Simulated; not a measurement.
# vanadium_Li1 (0) in a 64-atom cell of Li3VO4 (Pmn2_1), part 2 of 2

One charge state (0) of a antisite in Li3VO4 (Pmn2_1), run in a cell of 64 host atoms with 1 Li taken out and 1 V put in.

Plane-wave PAW DFT, PBEsol and r2SCAN; relaxation and single points of a defect supercell.

So far: Set-up; Relaxation, PBEsol.

### 3. Levels and charges at this geometry

Level of this step: plane-wave PAW DFT, PBEsol; single point of a neutral defect supercell on the structure relaxed with PBEsol.

Defect states can disperse in a cell of this size, so the energy is taken again at a 2×2×2 shifted mesh, on the relaxed structure. This run also reports how far each state near the gap is spread, and the spin density at the nuclei.

The sampling is now a 2×2×2 shifted mesh.

Input file q0_M2.point/input.yaml:

```yaml
crystal:
  checkpoint: "../q0_M2.relax.run"
  host: checkpoint
basis:
  ecutwfc: 420
  xc_grid: 2
hamiltonian:
  xc: pbesol
kpoints:
  mp_grid: { grid: [2, 2, 2], shift: [0.5, 0.5, 0.5] }
magnetization:
  spin_polarized: true
  initial_magnetization: 2
  spin_locking: { lock_magnetization: hard }
scf:
  occupations: { method: fermi_dirac, width: 0.01 }
  max_iter: 100
output:
  forces: true
  eigenvalues: true
  charged_corrections:
    epsilon: [3.25, 3.13, 3.33]
    static_epsilon: [6.65, 6.29, 7.7]
    defect_position: [0.421034, 0.628834, 0.539689]
  eigenstates: { localisation: true }
  populations: true
  efg: {}
  band_densities: [{ bands: [v1, v1] }, { bands: [c1, c1] }]
  write_density: true
  write_potential: true
  volumetric_format: npy
checkpoint:
  read: "../q0_M2.relax.run"
  write: "../q0_M2.point.run"
  compress: false
  write_wavefunctions: false
  write_every: 100000
```

Launch:

```console
$ dft run input.yaml --threads 4 --pin off --max-ram 7536MiB --backend cpu --events-out ev --progress --plain --runs-dir out
```

Numbers of over 12 decimals in the logs are rounded to 6 here.

The program printed:

```text
[...]
crystal.checkpoint: the structure is that of <dir>, a `relax` run, at its step 12: its result, under pbesol at a charge of 0 e; 64 atoms read, 0 with a starting moment; crystal.structure_sha256 for this input is
[...]
Crystal: 64 atoms, lattice volume = 670.475 Å³
Basis set: ecut = 420 eV, 13091 PW (Γ), exchange–correlation on 144×144×144 points (8 copies of the dense FFT grid, shifted against one another)
Bands: 254, of which v1, the nominal top of the filled ones, is band 189 counted from 1 (188 counted from 0)
Symmetry: 1 space group operations
[...]
k-points: 4 of 8 (time reversal used)
[...]
Stability of the state it starts from, as read at its close in the collinear treatment: not read negative (Ritz values of 1 − χ₀K, real part plus size of imaginary part, from 0.41 to 5.4, by its mixing steps under no symmetry); [...]
Starting moments: Σ|m| = 2 μB on 64 of 64 sites; this step starts from the density that it was given
[...]
SCF iter  15: F=-48652.901997 eV  HF=-48652.901997 eV  |F-HF|=5.24e-8  |Δ(HF+E_count)|=   1.14e-9  Δρ=1.66e-6 (↑1.66e-6 ↓1.41e-6)  dr2=6.00e-8  dr2_m=4.68e-9  M=2.000 μB ∫|m|=2.753 μB  ethr=1.25e-11  ⟨swp⟩=4.0  Hψ=9628  notcnv=0
SCF 1 converged in 15 iterations: F = -48652.901997 eV  dr2 = 6.00e-8
[...]
SCF converged after 15 iterations
[...]
Magnetization: 2.0000 μB (190.0000 up, 188.0000 down)
Absolute magnetization: 2.7605 μB (∫|ρ↑−ρ↓|, with the PAW one-centre terms)
[...]
Per-site moments (μB) at R_I (Å): [(0.000253832, 0.800241), (0.000159458, 0.798682), (-0.000296392, 0.791723), [... 61 left out ...]
Free energy (F): -48652.901997 eV
[...]
Internal energy: -48652.901943 eV  (E = F + TS)
E sigma→0 (E₀):  -48652.901970 eV
Entropy (-TS):   -0.000054 eV (-0.001 meV/atom)
Fermi energy:    7.184683 (↑ 7.184683, ↓ 7.119579) eV
[...]
--- Forces (eV/Å), atoms counted from 1 ---
  atom   1  Li     0.00173656     0.00097001    -0.00197646
  atom   2  Li     0.00387251     0.00017189    -0.00133887
  [... 7 atoms left out ...]
  atom  10  V      0.04761370    -0.02111878    -0.04526614
  [... 2 atoms left out ...]
  atom  13  Li    -0.00039660    -0.00322251    -0.00076899
  [... 3 atoms left out ...]
  atom  17  Li    -0.00043022    -0.00338207    -0.00397706
  [... 8 atoms left out ...]
  atom  26  V     -0.01422785     0.01002905    -0.05400728
  atom  27  V      0.00222187    -0.01182315    -0.08147047
  [... 10 atoms left out ...]
  atom  38  O      0.00798639    -0.00155459     0.06252135
  [... 2 atoms left out ...]
  atom  41  O     -0.03285447     0.02150593    -0.01704361
  [... 2 atoms left out ...]
  atom  44  O      0.00750627    -0.00314049     0.02732155
  [... 7 atoms left out ...]
  atom  52  O     -0.00295856    -0.00886353     0.01216256
  [... 1 atom left out ...]
  atom  54  O     -0.01519642    -0.00285593     0.03300707
  [... 10 atoms left out ...]
  max |Σ_I F_I| component: 4.28e-5 eV/Å
--- PAW observables at the nuclei: V_zz in 10²¹ V/m², potentials from the cell's mean, atoms counted from 1 ---
  [... 18 lines on atoms farther from the defect left out ...]
  atom  10  V  V_zz =    +3.812010   η = 0.8436   by run symmetry: allowed
            electrostatic potential = -2686.534060 V   contact ρ = 65836.795188 e/Å³   contact ρ_s (e/Å³): all electrons -1.133894, valence +1.079693
  [... 4 lines on atoms farther from the defect left out ...]
  atom  13  Li V_zz =    +0.022827   η = 0.0519   by run symmetry: allowed
[...]
atom  17  Li V_zz =    -0.051754   η = 0.0747   by run symmetry: allowed
[...]
atom  26  V  V_zz =    +2.301091   η = 0.3081   by run symmetry: allowed
[...]
atom  27  V  V_zz =    -5.913716   η = 0.3587   by run symmetry: allowed
[...]
atom  38  O  V_zz =    +1.755878   η = 0.4304   by run symmetry: allowed
[...]
atom  41  O  V_zz =    +2.541191   η = 0.4532   by run symmetry: allowed
[...]
atom  44  O  V_zz =    -2.342607   η = 0.5768   by run symmetry: allowed
[...]
atom  52  O  V_zz =    +2.638672   η = 0.8687   by run symmetry: allowed
[...]
atom  54  O  V_zz =    -2.154538   η = 0.9914   by run symmetry: allowed
[...]
--- Band table (eV; the first three rows and the last of 8) ---
[...]
[... further k-points left out ...]
--- Löwdin populations: 64 sites ---
  site symbol       q [e]    m [muB]
     0     Li      2.2656     0.0012
     1     Li      2.2617     0.0002
  [... 7 atoms left out ...]
     9      V     11.9294     1.3820
  [... 2 atoms left out ...]
    12     Li      2.2651     0.0001
  [... 3 atoms left out ...]
    16     Li      2.2633     0.0005
  [... 8 atoms left out ...]
    25      V     11.6725     0.0361
    26      V     11.8113    -0.2284
  [... 10 atoms left out ...]
    37      O      6.7765    -0.0066
  [... 2 atoms left out ...]
    40      O      6.7803    -0.0093
  [... 2 atoms left out ...]
    43      O      6.8768     0.0045
  [... 7 atoms left out ...]
    51      O      6.7755    -0.0369
  [... 1 atom left out ...]
    53      O      6.7642    -0.0196
  [... 10 atoms left out ...]
  spilling = 0.006052 (of n_electrons = 378.000000)
--- Band densities, each state counted as filled ---
  window                                       electrons  max residual (eV)  cut levels
  bands: [v1, v1]                    1.000000 + 1.000000             9.4e-6           0
  bands: [c1, c1]                    1.000000 + 1.000000             9.5e-6           0
```

Run time: 2.3 min. Hardware: 4 threads of Arm Neoverse V2, shared host; peak memory 3.7 GiB.

The column dr2 measures how far the density is from self-consistency, as an energy; F and HF (Harris–Foulkes) agree once it is small.

Under PBEsol at a 2×2×2 shifted mesh the largest force component on this structure is 0.08 eV/Å.

From eigenstates.tsv, first k-point; energies on the run's zero. The participation number counts the atoms that a state is spread over, of 64; bands count from 0.

| spin | band | energy (eV) | occupation | participation | largest share on | share |
| --- | --- | --- | --- | --- | --- | --- |
| down | 182 | 3.261 | 1.00 | 25.9 | O53 | 0.08 |
| down | 183 | 3.271 | 1.00 | 24.1 | O48 | 0.09 |
| down | 184 | 3.282 | 1.00 | 28.8 | O42 | 0.06 |
| down | 185 | 3.325 | 1.00 | 20.3 | O50 | 0.11 |
| down | 186 | 3.366 | 1.00 | 14.4 | O47 | 0.15 |
| down | 187 | 6.803 | 1.00 | 3.7 | V27 | 0.42 |
| down | 188 | 7.437 | 0.00 | 2.9 | V26 | 0.58 |
| down | 189 | 7.494 | 0.00 | 11.1 | V26 | 0.22 |
| down | 190 | 7.554 | 0.00 | 5.4 | V31 | 0.40 |
| down | 191 | 7.567 | 0.00 | 6.9 | V28 | 0.28 |
| down | 192 | 7.577 | 0.00 | 8.3 | V28 | 0.22 |
| up | 184 | 3.276 | 1.00 | 23.9 | O42 | 0.09 |
| up | 185 | 3.318 | 1.00 | 19.7 | O50 | 0.11 |
| up | 186 | 3.362 | 1.00 | 14.9 | O47 | 0.14 |
| up | 187 | 6.474 | 1.00 | 3.2 | V10 | 0.51 |
| up | 188 | 6.630 | 1.00 | 2.5 | V10 | 0.63 |
| up | 189 | 7.098 | 1.00 | 6.1 | V10 | 0.25 |
| up | 190 | 7.263 | 0.00 | 5.5 | V30 | 0.34 |
| up | 191 | 7.406 | 0.00 | 3.0 | V26 | 0.57 |
| up | 192 | 7.491 | 0.00 | 5.5 | V30 | 0.39 |
| up | 193 | 7.543 | 0.00 | 9.8 | V31 | 0.24 |
| up | 194 | 7.556 | 0.00 | 7.5 | V31 | 0.30 |

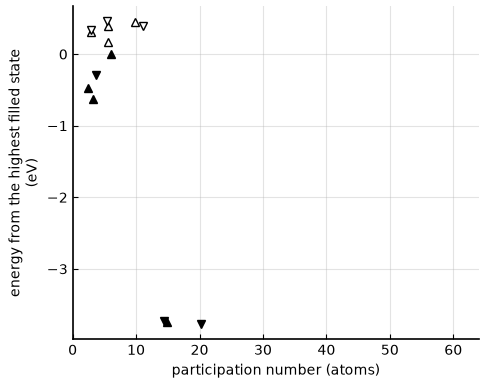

States next to the filling edge at the first k-point: energy against spread. Filled marks are occupied, open marks empty; triangles up and down are the spins.

Under PBEsol at the first k-point of a 2×2×2 shifted mesh, the highest filled state is spin up, spread over 6 of 64 atoms, and the lowest empty one, 0.17 eV above it, is spin up, spread over 5 of 64 atoms.

Valence electrons by atom (Löwdin), nearest atoms first, with the excess over far atoms of the same element, which can also hold differences between inequivalent host sites (the log counts sites from 0):

| atom | distance from the centre (Å) | electrons | excess |
| --- | --- | --- | --- |
| V10 | 0.56 | 11.929 | 0.248 |
| O41 | 1.66 | 6.780 | -0.036 |
| O52 | 1.91 | 6.776 | -0.040 |
| O54 | 1.92 | 6.764 | -0.052 |
| O38 | 2.03 | 6.777 | -0.039 |
| O44 | 2.61 | 6.877 | 0.061 |
| V27 | 2.98 | 11.811 | 0.130 |
| Li17 | 3.00 | 2.263 | 0.001 |

The largest moments in the atoms' spheres: V10 0.99, V32 0.29, V30 0.23, V27 -0.17, O52 -0.03, V26 0.03 μB.

Isotropic hyperfine couplings from the contact spin densities (Fermi contact term with core polarisation, no dipolar part), the largest:

| atom | isotope | distance from the centre (Å) | contact spin density (e/Å³) | A (MHz) |
| --- | --- | --- | --- | --- |
| V10 | 51V | 0.56 | -1.13 | -98.9 |
| V32 | 51V | 3.13 | -0.348 | -30.4 |
| V30 | 51V | 3.14 | -0.186 | -16.2 |
| V27 | 51V | 2.98 | 0.185 | 16.2 |
| O54 | 17O | 1.92 | 0.0643 | -2.9 |
| O52 | 17O | 1.91 | -0.0512 | 2.3 |
| O41 | 17O | 1.66 | -0.0484 | 2.2 |
| V26 | 51V | 3.01 | -0.0179 | -1.6 |
| O38 | 17O | 2.03 | -0.0315 | 1.4 |
| O57 | 17O | 4.16 | 0.0206 | -0.9 |

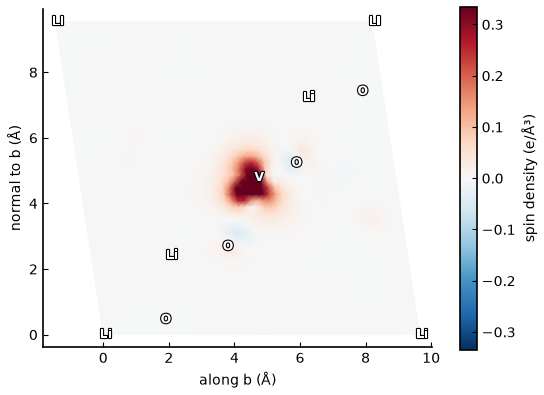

Spin density in the bc plane at fractional x = 0.421, through the centre, with atoms of Li and V and O within 0.45 Å of it.

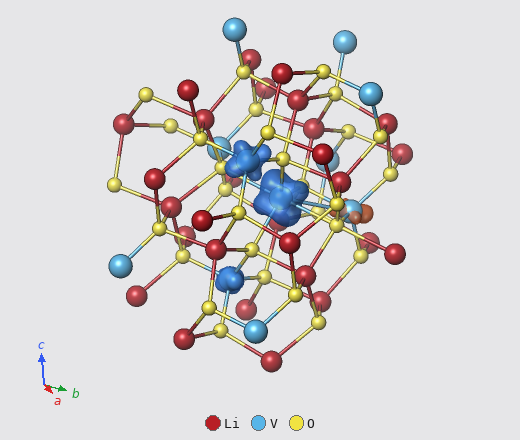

Surfaces of spin density = ±0.16 e/Å³, which hold about 50 % of the integral of its size. The two colours are the two signs. Atoms within 5.5 Å of the centre are drawn.

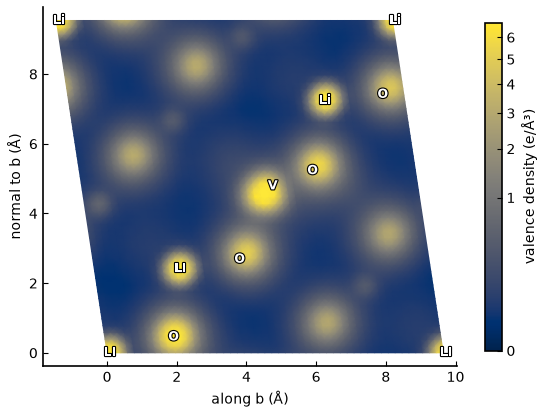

Valence density in the bc plane at fractional x = 0.421, through the centre, with atoms of Li and V and O within 0.45 Å of it. It is the smooth field of the valence electrons, not physical close to the nuclei. The colour scale is stretched toward low values.

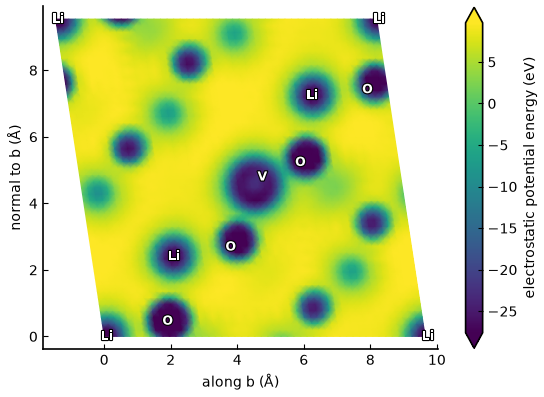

Electrostatic potential energy in the bc plane at fractional x = 0.421, through the centre, with atoms of Li and V and O within 0.45 Å of it. With pseudopotentials it is smooth inside the atoms' cores, unlike the true potential.

### 4. Single point on the relaxed structure, r2SCAN

r2SCAN on the same structure is run to see how far the result rests on the functional, though not on the errors that semilocal functionals share; the sampling changes too, to one point at (¼, ¼, ¼), so differences hold both changes.

The sampling is now one point at (¼, ¼, ¼).

Input file q0_M2.r2scan/input.yaml:

```yaml
crystal:
  checkpoint: "../q0_M2.relax.run"
  host: checkpoint
basis:
  ecutwfc: 500
  xc_grid: 2
hamiltonian:
  xc: r2scan
kpoints:
  mp_grid: { grid: [1, 1, 1], shift: [0.25, 0.25, 0.25] }
magnetization:
  spin_polarized: true
  initial_magnetization: 2
  spin_locking: { lock_magnetization: hard }
scf:
  occupations: { method: fermi_dirac, width: 0.01 }
  max_iter: 100
output:
  forces: true
  eigenvalues: true
  charged_corrections:
    epsilon: [3.25, 3.13, 3.33]
    static_epsilon: [6.65, 6.29, 7.7]
    defect_position: [0.421034, 0.628834, 0.539689]
checkpoint:
  write: "../q0_M2.r2scan.run"
  compress: false
  write_wavefunctions: false
  write_every: 100000
```

The program printed:

```text
[...]
Warning: This run holds its total moment fixed (magnetization.spin_locking.lock_magnetization: hard) and mixes its density by anderson or broyden (scf.mixing.algorithm, typed or taken by auto). [...]
[...]
Crystal: 64 atoms, lattice volume = 670.475 Å³
Basis set: ecut = 500 eV, 16989 PW (Γ), exchange–correlation on 144×144×144 points (8 copies of the dense FFT grid, shifted against one another)
Bands: 254, of which v1, the nominal top of the filled ones, is band 189 counted from 1 (188 counted from 0)
Symmetry: 1 space group operations
[...]
k-points: 1
[...]
Starting moments: Σ|m| = 2.24054 μB on 4 of 64 sites
[...]
--- Forces (eV/Å), atoms counted from 1 ---
  atom   1  Li    -0.01472892    -0.00288825     0.00553020
  atom   2  Li     0.00330187    -0.00441156    -0.01262137
  [... 7 atoms left out ...]
  atom  10  V     -0.26462839     0.20617755    -0.77072561
  [... 2 atoms left out ...]
  atom  13  Li    -0.00624062    -0.00568411    -0.00494272
  [... 3 atoms left out ...]
  atom  17  Li    -0.01057307     0.02265014    -0.01384840
  [... 8 atoms left out ...]
  atom  26  V     -0.00529303     0.00976201     0.03601518
  atom  27  V      0.69710554    -0.35440299     0.84860827
  [... 10 atoms left out ...]
  atom  38  O      0.06733947    -0.01964781    -0.03772829
  [... 2 atoms left out ...]
  atom  41  O      0.02084997    -0.00816725    -0.32857193
  [... 2 atoms left out ...]
  atom  44  O     -0.07179823     0.04177869     0.15582059
  [... 7 atoms left out ...]
  atom  52  O      0.01592205     0.28124165     0.06986155
  [... 1 atom left out ...]
  atom  54  O     -0.27575328    -0.15381978     0.04435094
  [... 10 atoms left out ...]
  max |Σ_I F_I| component: 9.38e-4 eV/Å
--- Band table (eV) ---
[...]
[key lines of the parts left out:]
SCF converged after 23 iterations
Magnetization: 2.0000 μB (190.0000 up, 188.0000 down)
Free energy (F): -49244.425536 eV
Fermi energy:    7.048031 (↑ 7.048031, ↓ 6.984935) eV
```

Wall time 96 s (4 threads); peak memory 2.8 GiB.

Under r2SCAN at one point at (¼, ¼, ¼) the largest force component on this structure is 0.85 eV/Å, so it isn't at rest in these settings. Filled and empty levels lie 0.27 eV apart, against 0.17 eV under PBEsol at the same k-points.

The largest moments in the atoms' spheres: V10 1.34, V27 -0.47, V32 0.33, V30 0.26, O52 -0.04, O54 -0.02 μB.

### 5. Outcome

| Item | Value |
| --- | --- |
| charge | 0 |
| total moment | 2.00 μB, locked in the input |
| energy gained in the first finished relaxation of this state as set up | 2.04 eV, from the randomly displaced start |
| largest displacement from the ideal sites (PBEsol) | 0.55 Å |
| neighbours of V10 (PBEsol) | O 1.87, O 1.90, O 1.90, O 2.07, O 2.19, V 2.50 Å |
| move of V10 off its site | 0.55 Å |
| highest filled state at the first k-point | spin up, spread over 6 of 64 atoms |
| lowest empty state at the first k-point | 0.17 eV above it, spin up, spread over 5 of 64 atoms |
| largest moment in an atom's sphere | 0.99 μB on V10 |
| largest contact hyperfine coupling | -99 MHz (51V, V10) |
| largest moment in an atom's sphere | 1.34 μB on V10 |

What this shows: At charge 0 the cell relaxes by 2.04 eV from its start (a figure that depends in part on that start) in its first finished relaxation; after the last one (PBEsol) atoms stand up to 0.55 Å from the ideal sites; at the first k-point the highest filled state is spread over 6 of 64 atoms and the lowest empty one lies 0.17 eV above it. The energy fell by 2.040 eV from the randomly displaced start; against the sites as typed, V10 ends farthest off, by 0.55 Å, once the mean shift is taken out. Limits: PBEsol makes the gap too small and tends to spread out bound carriers.

[Logs are printed without paths, hosts, clocks, repeated set-up lines and the standing remarks that a program may print on its own settings, such as how far it seeks lower states.]

[Hosts, paths, dates, database ids (printed as entryN), source tags and the programs' standing remarks are cut or masked in the printed files.]

[A defect's name tells the site on which it was built; relaxed atoms can leave that site.]

[For some hosts the program warned that the k-mesh of the response run may be too coarse for force constants and the static dielectric constant; such warnings are not shown here.]
